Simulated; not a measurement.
**SnO: energy over two strains**

A grid of calculations on SnO (Pmn2_1, No. 31; 4 atoms in the cell), to see where the energy is lowest and how it rises around there.

Computed with an electronic-structure code (DFT LDA+D3(BJ), scalar-relativistic, plane waves, PAW, unless a step's input says otherwise).

2 further runs of the same task are left out: 2 set aside as unsound or not needed.

## Step 1: The structure to begin with

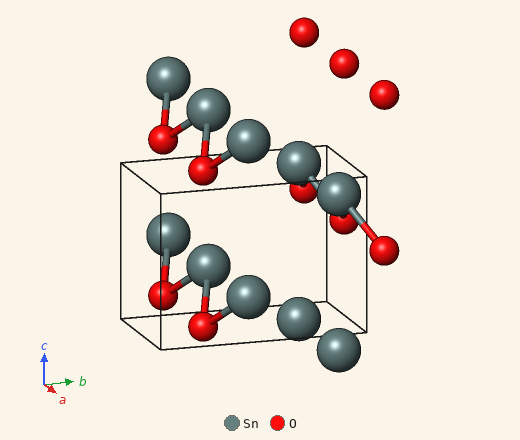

Start, viewed slightly off an axis; tin teal, oxygen red. 2×1×2 cells are drawn. Atoms on the faces are drawn again on the opposite ones.

Structure file:

```
CELL_PARAMETERS angstrom
3.35500 0.00000 0.00000
0.00000 5.67410 0.00000
0.00000 0.00000 4.22197
ATOMIC_POSITIONS crystal
Sn 0.00000 0.23191 0.51314
Sn 0.50000 0.76809 0.01314
O 0.00000 0.89125 0.73686
O 0.50000 0.10875 0.23686
```

The structure comes from the Materials Project (structure only).

## Step 2: A first look at the start

input.yaml

```yaml
crystal:
  lattice:
    - [3.355005, 0.0, 0.0]
    - [0.0, 5.674104, 0.0]
    - [0.0, 0.0, 4.22197]
  atoms:
    - { symbol: Sn, position: [0.0, 0.231909, 0.513144] }
    - { symbol: Sn, position: [0.5, 0.768091, 0.013144] }
    - { symbol: O, position: [0.0, 0.89125, 0.736857] }
    - { symbol: O, position: [0.5, 0.10875, 0.236857] }
basis:
  ecutwfc: 520.0
kpoints:
  mp_grid: { grid: [6, 4, 4] }
hamiltonian:
  xc: lda
  pseudopotentials: { kind: paw, paw: { folder: soft_1 } }
  dispersion: d3bj
scf:
  occupations: { method: gaussian, width: 0.1 }
output:
  forces: true
  stress: true
  eigenvalues: true
```

On the command line:

```
$ dft run input.yaml --threads 1 --pin off --max-ram 2048MiB --backend cpu --events-out ev --progress --plain --runs-dir out
```

Output, shortened:

```text
Warning: <dir> the record states the generating functional pbe (its physics header spells it `PBE`), which answers neither for hamiltonian.xc's functional nor for the lda family's — results may be inconsistent (PPs are generated against a specific XC)
[...]
Warning: the engine holds no damping parameters fitted to this dispersion correction and functional, so the run takes those fitted to pbe (hamiltonian.dispersion, under Limitations)
Warning: RAYON_NUM_THREADS=1 ignored (pool sized by the plan → 1); use --threads N
[...]
Pseudopotentials: kind: paw
Pseudopotential: Sn, paw, valence charge 14, recommended cutoff 420 eV (normal), <dir>
Pseudopotential: O, paw, valence charge 6, recommended cutoff 420 eV (normal), <dir>
Functional definition: SPW92
[...]
Crystal: 4 atoms, lattice volume = 80.372 Å³
Basis set: ecut = 520 eV, 2159 PW (Γ)
[...]
k-points: 36 of 96 (time reversal used)
[...]
SCF iter   1: F=—  HF=-12870.939521 eV  |F-HF|=—  |Δ(HF+E_count)|=         —  Δρ=5.09e-2  dr2=2.66e0  ethr=3.10e-3  ⟨swp⟩=6.1  Hψ=4225  notcnv=0
[...]
SCF iter   8: F=-12870.249432 eV  HF=-12870.249432 eV  |F-HF|=3.55e-9  |Δ(HF+E_count)|=   5.77e-9  Δρ=3.64e-6  dr2=8.75e-9  ethr=2.50e-10  ⟨swp⟩=7.0  Hψ=4305  notcnv=0
[...]
SCF converged after 8 iterations
Free energy (F): -12870.249432 eV
[...]
E sigma→0 (E₀):  -12870.249432 eV
Fermi energy:    7.737226 eV
[...]
--- Forces (eV/Å), atoms counted from 1 ---
  atom   1  Sn     0.00000000    -0.72314528    -0.22445529
  atom   2  Sn     0.00000000     0.72314528    -0.22445529
  atom   3  O      0.00000000     0.17387739     0.22440000
  atom   4  O      0.00000000    -0.17387739     0.22440000
[...]
--- Stress (GPa, compression-positive) ---
       -8.168943       0.000000       0.000000
        0.000000      -6.846358       0.000000
        0.000000       0.000000      -6.574041
  P = ⅓ Tr σ = -7.1964 GPa (-71.964 kbar)
--- Band table (eV; the first three rows and the last of 36) ---
[... band rows left out ...]
[...]
```

It took 16 s on 1 thread of Arm Neoverse N1, shared host; peak memory 0.32 GiB.

From the probe: pressure -7.2 GPa, largest force 0.76 eV/Å, gap on this mesh 1.62 eV. Stress or forces are large, so a loose relaxation on a coarse mesh comes first.

## Step 3: A loose first relaxation

Edit input.yaml of step 2 so:

```diff
@@ -13,3 +13,3 @@
 kpoints:
-  mp_grid: { grid: [6, 4, 4] }
+  mp_grid: { grid: [6, 4, 6] }
 hamiltonian:
@@ -24 +24,6 @@
   eigenvalues: true
+relax:
+  adjacent_minimum: "off"
+  f_tol: 0.05
+  max_steps: 80
+  cell: { stress_tol: 0.5 }
```

On the command line:

```
$ dft run input.yaml --threads 1 --pin off --max-ram 2048MiB --backend cpu --events-out ev --progress --plain --runs-dir out
```

Output:

```text
Warning: <dir> the record states the generating functional pbe (its physics header spells it `PBE`), which answers neither for hamiltonian.xc's functional nor for the lda family's — results may be inconsistent (PPs are generated against a specific XC)
Warning: <dir> the record states the generating functional pbe (its physics header spells it `PBE`), which answers neither for hamiltonian.xc's functional nor for the lda family's — results may be inconsistent (PPs are generated against a specific XC)
Warning: the engine holds no damping parameters fitted to this dispersion correction and functional, so the run takes those fitted to pbe (hamiltonian.dispersion, under Limitations)
Warning: RAYON_NUM_THREADS=1 ignored (pool sized by the plan → 1); use --threads N
Engine: dft, aarch64-unknown-linux-gnu
[... 4 set-up lines as earlier in the session ...]
  exchange = slater_x
  correlation = pw_c
Crystal: 4 atoms, lattice volume = 80.372 Å³
Basis set: ecut = 520 eV, 2159 PW (Γ)
Bands: 24, of which v1, the nominal top of the filled ones, is band 20 counted from 1 (19 counted from 0)
Symmetry: 4 space group operations
Space group: Pmn21 (ITA 31), of the structure as read, at distance tolerance 4.3e-5 Å
k-points: 48 of 144 (time reversal used)
Non-local potential: Sn, projectors of the file, l = 0: 2, l = 1: 2, l = 2: 2, l = 3: 1
Non-local potential: O, projectors of the file, l = 0: 2, l = 1: 2, l = 2: 1
PAW form: soft (Blöchl's): semilocal exchange-correlation on the pseudo side does not see the compensation charge
PAW frozen core: Sn, regenerated for the run's functional, and the local potential with it (the file was generated under x = pbe(κ = 0.804, μ = 0.2195149727645171), c = pbe(β = 0.06672455060314922))
PAW frozen core: O, regenerated for the run's functional, and the local potential with it (the file was generated under x = pbe(κ = 0.804, μ = 0.2195149727645171), c = pbe(β = 0.06672455060314922))
PAW one-centre angular grid: Sn, 590 points (default); XC on 64 Gauss nodes
PAW one-centre angular grid: O, 110 points (default); XC on 64 Gauss nodes
Initial density: superposition of atomic densities (chi_scale 0.1, normalization cell, long waves kept (reshape's long-wave potential 0.31 eV rms))
Initial wavefunctions: pseudopotential atomic-orbital guess
Functional: x = slater, c = lda
SCF iter   1: F=—  HF=-12870.939928 eV  |F-HF|=—  |Δ(HF+E_count)|=         —  Δρ=5.09e-2  dr2=2.66e0  ethr=3.10e-3  ⟨swp⟩=6.1  Hψ=5633  notcnv=0
preconditioner: auto → Resta (q_TF=auto, 2.429 Å⁻¹)  ε∞=3.2  [insulator: Δε(μ)=1.560 eV  Ē_g=17.844 eV  σ=0.100 eV  W_gap=1.00  n_scr=20 (ndim 8)  ℏωp=26.2 eV  f_vac=0.000  D(μ)=0.00/eV (n_scr^D=0)  ε∞_Penn≈3.2]
SCF iter   2: F=—  HF=-12870.345471 eV  |F-HF|=—  |Δ(HF+E_count)|=   5.94e-1  Δρ=1.92e-2  dr2=3.94e-1  ethr=3.10e-3  ⟨swp⟩=3.8  Hψ=2999  notcnv=0
SCF iter   3: F=—  HF=-12870.253843 eV  |F-HF|=—  |Δ(HF+E_count)|=   9.16e-2  Δρ=5.84e-3  dr2=2.56e-2  ethr=9.85e-4  ⟨swp⟩=3.2  Hψ=2227  notcnv=0
SCF iter   4: F=—  HF=-12870.249717 eV  |F-HF|=—  |Δ(HF+E_count)|=   4.13e-3  Δρ=1.22e-3  dr2=1.25e-3  ethr=6.40e-5  ⟨swp⟩=2.0  Hψ=2280  notcnv=0
SCF iter   5: F=—  HF=-12870.249597 eV  |F-HF|=—  |Δ(HF+E_count)|=   1.20e-4  Δρ=3.42e-4  dr2=6.85e-5  ethr=3.12e-6  ⟨swp⟩=2.0  Hψ=1526  notcnv=0
SCF iter   6: F=—  HF=-12870.249638 eV  |F-HF|=—  |Δ(HF+E_count)|=   4.04e-5  Δρ=6.38e-5  dr2=2.77e-6  ethr=1.71e-7  ⟨swp⟩=2.5  Hψ=1793  notcnv=0
SCF iter   7: F=—  HF=-12870.249638 eV  |F-HF|=—  |Δ(HF+E_count)|=   4.62e-7  Δρ=1.67e-5  dr2=2.25e-7  ethr=6.91e-9  ⟨swp⟩=2.0  Hψ=2102  notcnv=0
SCF iter   8: F=-12870.249638 eV  HF=-12870.249638 eV  |F-HF|=3.77e-9  |Δ(HF+E_count)|=   5.37e-9  Δρ=3.71e-6  dr2=8.97e-9  ethr=2.50e-10  ⟨swp⟩=7.0  Hψ=5702  notcnv=0
SCF 1 converged in 8 iterations: F = -12870.249638 eV  dr2 = 8.97e-9
relax step   1: F+E_penalty+E_count = -12870.24963833 eV  Δ(F+E_penalty+E_count) = +0.000e0 eV  max|allowed force component| = 7.223e-1 eV/Å  Δτ_max = 0.0000 Å  P = -7.198 GPa  Ω = 80.372 Å³  (8 SCF iters, dr2 threshold 1.00e-7 eV, accepted)
Crystal: 4 atoms, lattice volume = 70.481 Å³
Basis set: ecut = 520 eV, 1899 PW (Γ)
Initial density: handed on by an earlier stage of this run
Initial wavefunctions: those handed on with the density
iter 1 solved again at ethr=2.27e-4 eV; its pass at ethr=3.10e-3 eV (dr2=9.10e-2 eV) is discarded
SCF iter   1: F=—  HF=-12870.509355 eV  |F-HF|=—  |Δ(HF+E_count)|=         —  Δρ=7.17e-3  dr2=9.40e-2  ethr=2.27e-4  ⟨swp⟩=1.0  Hψ=6702  notcnv=0
preconditioner: auto → none  [insulator: Δε(μ)=1.318 eV  Ē_g=17.892 eV  σ=0.100 eV  W_gap=1.00  n_scr=16 (ndim 8)  ℏωp=28.0 eV  f_vac=0.000  D(μ)=0.00/eV (n_scr^D=0)  ε∞_Penn≈3.4]
SCF iter   2: F=—  HF=-12870.482634 eV  |F-HF|=—  |Δ(HF+E_count)|=   2.67e-2  Δρ=3.49e-3  dr2=9.02e-3  ethr=2.27e-4  ⟨swp⟩=2.2  Hψ=2316  notcnv=0
SCF iter   3: F=—  HF=-12870.480310 eV  |F-HF|=—  |Δ(HF+E_count)|=   2.32e-3  Δρ=1.39e-3  dr2=8.24e-4  ethr=2.25e-5  ⟨swp⟩=2.0  Hψ=2223  notcnv=0
SCF iter   4: F=—  HF=-12870.480257 eV  |F-HF|=—  |Δ(HF+E_count)|=   5.29e-5  Δρ=3.32e-4  dr2=5.47e-5  ethr=2.06e-6  ⟨swp⟩=2.6  Hψ=1998  notcnv=0
SCF iter   5: F=—  HF=-12870.480257 eV  |F-HF|=—  |Δ(HF+E_count)|=   1.83e-7  Δρ=7.41e-5  dr2=1.70e-6  ethr=1.37e-7  ⟨swp⟩=2.7  Hψ=2111  notcnv=0
SCF iter   6: F=-12870.480258 eV  HF=-12870.480258 eV  |F-HF|=1.41e-8  |Δ(HF+E_count)|=   6.90e-7  Δρ=8.31e-6  dr2=3.06e-8  ethr=1.00e-9  ⟨swp⟩=7.1  Hψ=5471  notcnv=0
SCF 2 converged in 6 iterations: F = -12870.480258 eV  dr2 = 3.06e-8
relax step   2: F+E_penalty+E_count = -12870.48025793 eV  Δ(F+E_penalty+E_count) = -2.306e-1 eV  max|allowed force component| = 5.657e-2 eV/Å  Δτ_max = 0.0597 Å  P = -1.151 GPa  Ω = 70.481 Å³  energy of the carried Pulay correction = +4.985e-4 eV  (6 SCF iters, dr2 threshold 4.00e-7 eV, accepted)
Crystal: 4 atoms, lattice volume = 63.692 Å³
Basis set: ecut = 520 eV, 1711 PW (Γ)
iter 1 solved again at ethr=1.86e-4 eV; its pass at ethr=3.10e-3 eV (dr2=7.42e-2 eV) is discarded
SCF iter   1: F=—  HF=-12870.508585 eV  |F-HF|=—  |Δ(HF+E_count)|=         —  Δρ=8.39e-3  dr2=7.66e-2  ethr=1.86e-4  ⟨swp⟩=1.2  Hψ=6907  notcnv=0
preconditioner: auto → none  [insulator: Δε(μ)=0.856 eV  Ē_g=18.097 eV  σ=0.100 eV  W_gap=1.00  n_scr=16 (ndim 8)  ℏωp=29.4 eV  f_vac=0.000  D(μ)=0.00/eV (n_scr^D=0)  ε∞_Penn≈3.6]
SCF iter   2: F=—  HF=-12870.489691 eV  |F-HF|=—  |Δ(HF+E_count)|=   1.89e-2  Δρ=3.55e-3  dr2=6.50e-3  ethr=1.86e-4  ⟨swp⟩=2.1  Hψ=2310  notcnv=0
SCF iter   3: F=—  HF=-12870.488183 eV  |F-HF|=—  |Δ(HF+E_count)|=   1.51e-3  Δρ=1.69e-3  dr2=6.43e-4  ethr=1.63e-5  ⟨swp⟩=2.0  Hψ=2109  notcnv=0
SCF iter   4: F=—  HF=-12870.488209 eV  |F-HF|=—  |Δ(HF+E_count)|=   2.55e-5  Δρ=4.08e-4  dr2=4.21e-5  ethr=1.61e-6  ⟨swp⟩=1.7  Hψ=1382  notcnv=0
SCF iter   5: F=—  HF=-12870.488211 eV  |F-HF|=—  |Δ(HF+E_count)|=   2.62e-6  Δρ=6.35e-5  dr2=7.95e-7  ethr=1.05e-7  ⟨swp⟩=2.6  Hψ=2153  notcnv=0
SCF iter   6: F=-12870.488212 eV  HF=-12870.488212 eV  |F-HF|=1.73e-8  |Δ(HF+E_count)|=   2.76e-7  Δρ=9.36e-6  dr2=3.01e-8  ethr=1.00e-9  ⟨swp⟩=6.9  Hψ=4989  notcnv=0
SCF 3 converged in 6 iterations: F = -12870.488212 eV  dr2 = 3.01e-8
relax step   3: F+E_penalty+E_count = -12870.48821154 eV  Δ(F+E_penalty+E_count) = -7.954e-3 eV  max|allowed force component| = 1.153e-1 eV/Å  Δτ_max = 0.0904 Å  P = +2.223 GPa  Ω = 63.692 Å³  energy of the carried Pulay correction = +8.805e-4 eV  (6 SCF iters, dr2 threshold 4.00e-7 eV, accepted)
[... 12 lines left out ...]
relax step   4: F+E_penalty+E_count = -12870.52515300 eV  Δ(F+E_penalty+E_count) = -3.694e-2 eV  max|allowed force component| = 1.987e-1 eV/Å  Δτ_max = 0.0636 Å  P = +1.032 GPa  Ω = 66.045 Å³  energy of the carried Pulay correction = +7.441e-4 eV  (6 SCF iters, dr2 threshold 4.00e-7 eV, accepted)
[... 12 lines left out ...]
relax step   5: F+E_penalty+E_count = -12870.54497138 eV  Δ(F+E_penalty+E_count) = -1.982e-2 eV  max|allowed force component| = 1.046e-1 eV/Å  Δτ_max = 0.0333 Å  P = +0.381 GPa  Ω = 65.498 Å³  energy of the carried Pulay correction = +7.754e-4 eV  (6 SCF iters, dr2 threshold 4.00e-7 eV, accepted)
[... 11 lines left out ...]
relax step   6: F+E_penalty+E_count = -12870.54664226 eV  Δ(F+E_penalty+E_count) = -1.671e-3 eV  max|allowed force component| = 2.567e-1 eV/Å  Δτ_max = 0.0628 Å  P = +0.837 GPa  Ω = 63.857 Å³  energy of the carried Pulay correction = +8.708e-4 eV  (6 SCF iters, dr2 threshold 4.00e-7 eV, accepted)
[... 12 lines left out ...]
relax step   7: F+E_penalty+E_count = -12870.55475244 eV  Δ(F+E_penalty+E_count) = -8.110e-3 eV  max|allowed force component| = 5.239e-2 eV/Å  Δτ_max = 0.0197 Å  P = -0.089 GPa  Ω = 64.242 Å³  energy of the carried Pulay correction = +8.482e-4 eV  (6 SCF iters, dr2 threshold 4.00e-7 eV, accepted)
[... 12 lines left out ...]
relax step   8: F+E_penalty+E_count = -12870.55512170 eV  Δ(F+E_penalty+E_count) = -3.693e-4 eV  max|allowed force component| = 2.945e-2 eV/Å  Δτ_max = 0.0075 Å  P = +0.219 GPa  Ω = 64.080 Å³  energy of the carried Pulay correction = +8.577e-4 eV  (6 SCF iters, dr2 threshold 1.72e-7 eV, accepted)
Initial wavefunctions: pseudopotential atomic-orbital guess (no wavefunctions were taken with the density)
iter 1 solved again at ethr=1.20e-7 eV; its pass at ethr=3.10e-3 eV (dr2=4.81e-5 eV) is discarded
SCF iter   1: F=—  HF=-12870.554238 eV  |F-HF|=—  |Δ(HF+E_count)|=         —  Δρ=1.15e-4  dr2=7.06e-7  ethr=1.20e-7  ⟨swp⟩=3.7  Hψ=9032  notcnv=0
preconditioner: auto → none  [insulator: Δε(μ)=1.103 eV  Ē_g=18.090 eV  σ=0.100 eV  W_gap=1.00  n_scr=16 (ndim 8)  ℏωp=29.3 eV  f_vac=0.000  D(μ)=0.00/eV (n_scr^D=0)  ε∞_Penn≈3.6]
SCF iter   2: F=—  HF=-12870.554238 eV  |F-HF|=—  |Δ(HF+E_count)|=   1.39e-7  Δρ=5.75e-5  dr2=1.71e-7  ethr=1.76e-9  ⟨swp⟩=2.7  Hψ=2112  notcnv=0
SCF iter   3: F=—  HF=-12870.554238 eV  |F-HF|=—  |Δ(HF+E_count)|=   3.40e-7  Δρ=8.21e-6  dr2=4.29e-8  ethr=4.28e-10  ⟨swp⟩=2.6  Hψ=1892  notcnv=0
iter 4 did not close the SCF: its close was put off for the readings that it lacked (scf_convergence_deferred on its scf_iter line)
SCF iter   4: F=-12870.554238 eV  HF=-12870.554238 eV  |F-HF|=6.91e-11  |Δ(HF+E_count)|=   8.02e-9  Δρ=1.46e-6  dr2=4.31e-10  ethr=1.07e-10  ⟨swp⟩=2.0  Hψ=2080  notcnv=0
iter 5 did not close the SCF: its close was put off for the readings that it lacked (scf_convergence_deferred on its scf_iter line)
SCF iter   5: F=-12870.554238 eV  HF=-12870.554238 eV  |F-HF|=0.00e0  |Δ(HF+E_count)|=  1.13e-10  Δρ=3.20e-7  dr2=1.70e-11  ethr=1.08e-12  ⟨swp⟩=2.0  Hψ=2102  notcnv=0
SCF iter   6: F=-12870.554238 eV  HF=-12870.554238 eV  |F-HF|=1.82e-12  |Δ(HF+E_count)|=  5.46e-12  Δρ=6.41e-8  dr2=7.82e-13  ethr=1.00e-12  ⟨swp⟩=2.2  Hψ=2881  notcnv=0
SCF 9 converged in 6 iterations: F = -12870.554238 eV  dr2 = 7.82e-13
relax step   9: F+E_penalty+E_count = -12870.55423838 eV  Δ(F+E_penalty+E_count) = +8.833e-4 eV  max|allowed force component| = 2.951e-2 eV/Å  Δτ_max = 0.0000 Å  P = +0.224 GPa  Ω = 64.080 Å³  stress off target by 2.63e-1 GPa  SCF on the basis re-selected at this cell (its energy is not comparable with the rows above)  (6 SCF iters)
basis re-selected at this cell: Δ(F+E_penalty+E_count) = +8.833e-4 eV, ΔP = +0.004 GPa vs the last step (what re-selecting the basis moved, of the pressure what is left beyond the Pulay correction that the steps carried, after the strain that the cell walked since its last selection, with what the two solves' SCF thresholds leave and, on support functions, any second-order correction that the steps lacked; it is no measure of the basis error at this ecutwfc). The dense FFT grid was sized anew with the basis: this SCF ran on 25×45×27 points, the steps before it on 25×45×32, so part of this shift can come from that change (see relax.cell in the input reference). This SCF's stress stands 2.63e-1 GPa from its target on what of the cell is left free (relax.cell.stress_tol is 5.00e-1 GPa) and its largest allowed force component is 2.95e-2 eV/Å (relax.f_tol is 5.00e-2 eV/Å): within both
SCF converged after 6 iterations
Free energy (F): -12870.554238 eV
Harris-Foulkes:  -12870.554238 eV  (|F-HF|=1.82e-12)
Internal energy: -12870.554238 eV  (E = F + TS)
E sigma→0 (E₀):  -12870.554238 eV
Fermi energy:    10.849665 eV
--- Per-component energies (eV) ---
  E_band       = -147.585545
  E_kinetic    = 674.748725
  E_local      = -2743.147979  (includes V_loc(G=0)·N_el)
  E_nonlocal   = 409.127999
  E_hartree    = 1297.033040
  E_xc         = -392.099931
  E_vxc        = -344.861605  (∫ρ·V_xc dr)
  E_paw        = -8753.093790  (= ΣΔE_a)
  E_vpaw       = -737.519340  (= ΣTr[D̂ρ^β])
  E_aug_tail   = 0.000566  (compensation charges beyond the density's cutoff)
  E_ewald      = -3363.133389
  E_disp       = -1.033104  (pairwise vdW)
  E_core_change = 1.043625  (= ΣΔE_core)
  E_smearing   = -0.000000  (= −TS)
  E_closure    = -0.000000  (closes the sum)
  Σ components = -12870.554238   (vs F -12870.554238, Δ=0.00e0)
--- Forces (eV/Å), atoms counted from 1 ---
  atom   1  Sn     0.00000000     0.01920922     0.01089358
  atom   2  Sn     0.00000000    -0.01920922     0.01089358
  atom   3  O      0.00000000    -0.02950728    -0.01089403
  atom   4  O      0.00000000     0.02950728    -0.01089403
  max |Σ_I F_I| component: 8.84e-7 eV/Å
--- Stress (GPa, compression-positive) ---
        0.244747       0.000000       0.000000
        0.000000       0.163818       0.000000
        0.000000       0.000000       0.263135
  P = ⅓ Tr σ = 0.2239 GPa (2.239 kbar)
--- Band table (eV; the first three rows and the last of 48) ---
  k-point 0: bands = ["-11.1100", "-10.7457", "-10.6944", "-10.5796", "-10.5751", "-10.5459", "-10.5125", "-10.5113", "-10.4270", "-10.4214", "-9.2523", "-6.7609", "2.5927", "3.2910", "5.6681", "5.7061", "5.9844", "7.3061", "7.6893", "10.3015", "13.5459", "14.3475", "17.0165", "17.4297"]
  k-point 1: bands = ["-11.0939", "-10.7753", "-10.6677", "-10.5881", "-10.5828", "-10.5595", "-10.5100", "-10.5034", "-10.4464", "-10.4263", "-9.0293", "-6.8754", "2.4250", "3.4433", "5.0872", "5.8353", "6.1844", "7.2810", "8.1961", "9.9539", "13.6308", "13.8640", "15.9369", "17.1388"]
  k-point 2: bands = ["-11.0465", "-10.8678", "-10.6175", "-10.5970", "-10.5863", "-10.5846", "-10.4989", "-10.4839", "-10.4641", "-10.4402", "-8.4830", "-7.2350", "2.2576", "3.2163", "4.9428", "6.2665", "6.4299", "7.1344", "8.7359", "9.1242", "12.7055", "13.5017", "15.2425", "17.1436"]
  k-point 47: bands = ["-11.1535", "-11.1535", "-10.6102", "-10.6102", "-10.5224", "-10.5224", "-10.4902", "-10.4902", "-10.4268", "-10.4268", "-7.0593", "-7.0593", "2.6445", "2.6445", "5.3242", "5.3242", "5.7441", "5.7441", "9.5476", "9.5476", "12.4018", "12.4018", "14.5325", "14.5325"]
--- Relaxed structure (8 steps of the walk, 8 accepted, 1 SCFs on fresh bases) ---
  F+E_penalty+E_count = -12870.55423838 eV   max|allowed force component| = 2.951e-2 eV/Å   (the final SCF, on the basis selected at the relaxed cell)
  cell:  # Å, volume = 64.0797 Å³
    - [3.2647754206786512, 0.0, 0.0]
    - [0.0, 5.57401669227214, 0.0]
    - [0.0, 0.0, 3.5212653487247723]
  atoms:
    - { symbol: Sn, position: [0.0, 0.2434029405946656, 0.5468156963949823] }
    - { symbol: Sn, position: [0.5, 0.7565970594053344, 0.04681569639498221] }
    - { symbol: O, position: [0.0, 0.8770816519719017, 0.7031853036050176] }
    - { symbol: O, position: [0.5, 0.12291834802809812, 0.20318530360501783] }
```

Run time: 3.4 min. Hardware: 1 thread of Arm Neoverse N1, shared host; peak memory 0.43 GiB.

Relaxation path:

| step | energy from step 1 (eV/cell) | largest force component (eV/Å) | pressure (GPa) | volume (Å³) |
| --- | --- | --- | --- | --- |
| 1 | 0.0000 | 0.7223 | -7.20 | 80.37 |
| 2 | -0.2306 | 0.0566 | -1.15 | 70.48 |
| 3 | -0.2386 | 0.1153 | 2.22 | 63.69 |
| 4 | -0.2755 | 0.1987 | 1.03 | 66.05 |
| 5 | -0.2953 | 0.1046 | 0.38 | 65.50 |
| 6 | -0.2970 | 0.2567 | 0.84 | 63.86 |
| 7 | -0.3051 | 0.0524 | -0.09 | 64.24 |
| 8 | -0.3055 | 0.0294 | 0.22 | 64.08 |
| 9 | -0.3046 | 0.0295 | 0.22 | 64.08 |

Step 1 is the start. Step 9 repeats the geometry before it on a plane-wave basis chosen anew for that cell, so its energy need not be comparable with the rows above.

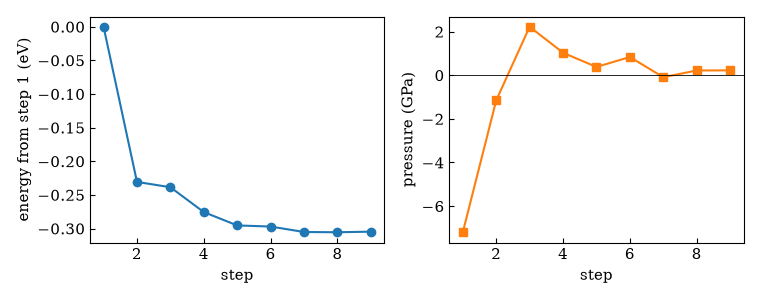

Energy and pressure along the relaxation.

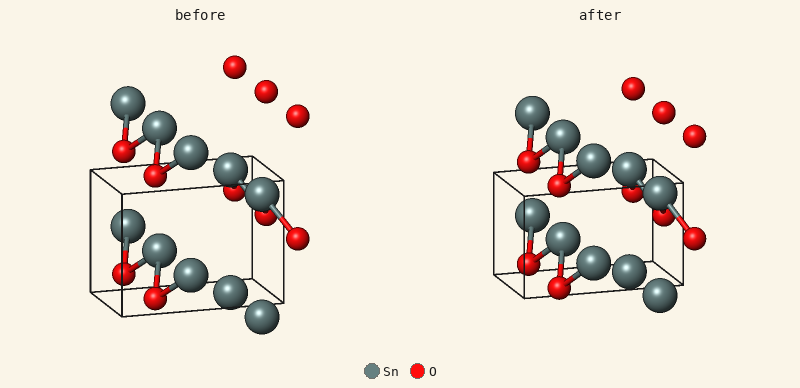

The structure before (left) and after (right) the relaxation, drawn at the same scale.

|  | before | after | change |
| --- | --- | --- | --- |
| a (Å) | 3.355 | 3.265 | -2.7 % |
| b (Å) | 5.674 | 5.574 | -1.8 % |
| c (Å) | 4.222 | 3.521 | -16.6 % |
| volume (Å³/atom) | 20.09 | 16.02 | -20.3 % |
| shortest distance (Å) | 2.151 | 2.115 | -1.7 % |
| space group (0.01 Å) | Pmn2_1 | Pmn2_1 | same |

The run keeps the 4 symmetry operations of the start, so it could not have lowered the symmetry.

[end of part 1 of 4]
